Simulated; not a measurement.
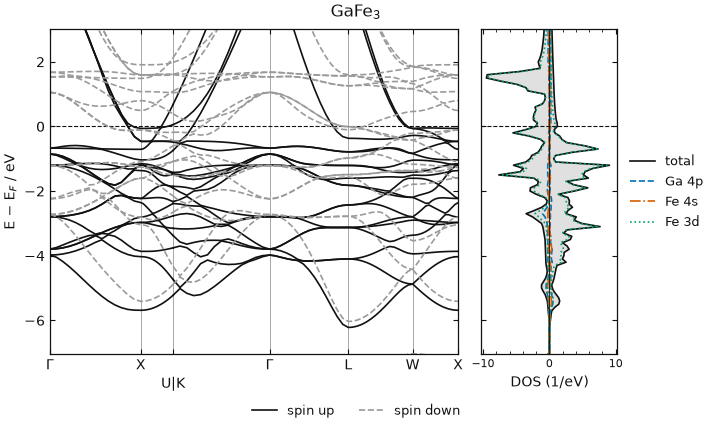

Band structure and density of states. Energies are counted from the Fermi level. The partial curves are projected on Löwdin-orthogonalised atomic shells. Spin-down states are drawn negative.

This input was run:

```
crystal:
  lattice:
    - [0.0, 2.8791645729, 2.8791645729]
    - [2.8791645729, 0.0, 2.8791645729]
    - [2.8791645729, 2.8791645729, 0.0]
  atoms:
    - { symbol: Ga, position: [0.0, 0.0, 0.0] }
    - { symbol: Fe, position: [0.5, 0.5, 0.5], spin: 2.67 }
    - { symbol: Fe, position: [0.75, 0.75, 0.75], spin: 2.18 }
    - { symbol: Fe, position: [0.25, 0.25, 0.25], spin: 2.18 }
basis:
  ecutwfc: 420
kpoints:
  mp_grid: { grid: [14, 14, 14] }
  band_path:
    path:
      - [[0.0, 0.0, 0.0], [0.5, 0.0, 0.5], [0.625, 0.25, 0.625]]
      - [[0.375, 0.375, 0.75], [0.0, 0.0, 0.0], [0.5, 0.5, 0.5], [0.5, 0.25, 0.75], [0.5, 0.0, 0.5]]
    npoints: 14
hamiltonian:
  xc: pbe
scf:
  occupations: { method: gaussian, width: 0.1 }
  n_extra_bands: 10
output:
  forces: true
  stress: true
  eigenvalues: true
  populations: true
  dos: { projected: true, de: 0.02, nscf_kmesh: { grid: [17, 17, 17] } }
  bader: true
  write_density: true
  write_potential: true
  elf: true
  volumetric_format: npy
magnetization:
  spin_polarized: true
checkpoint:
  read: start.run
  write: ck
  compress: false
  write_wavefunctions: false
  write_every: 100000
```

Command:
```bash
dft run input.yaml --threads 1 --pin off --max-ram 2560MiB --backend cpu --events-out ev --progress --plain --runs-dir out
```

**Is there a gap at the Fermi level?**

A metal: bands cross the Fermi level along this path.

**Is the cell magnetic? Give the net moment.**

The two spin channels differ: the cell has a net moment of 6.2 μB, with spin up in the majority.

**Which states dominate at the Fermi level?**

By projected weight, the states within 0.3 eV of the Fermi level are Fe 3d almost alone.

Time and hardware: the calculation behind this (4 atoms in its input, 2 SCF iterations) took 75 s of wall time on one thread of Arm Neoverse V2, with a peak memory of 0.58 GiB. The host was shared, and the program was a development build.
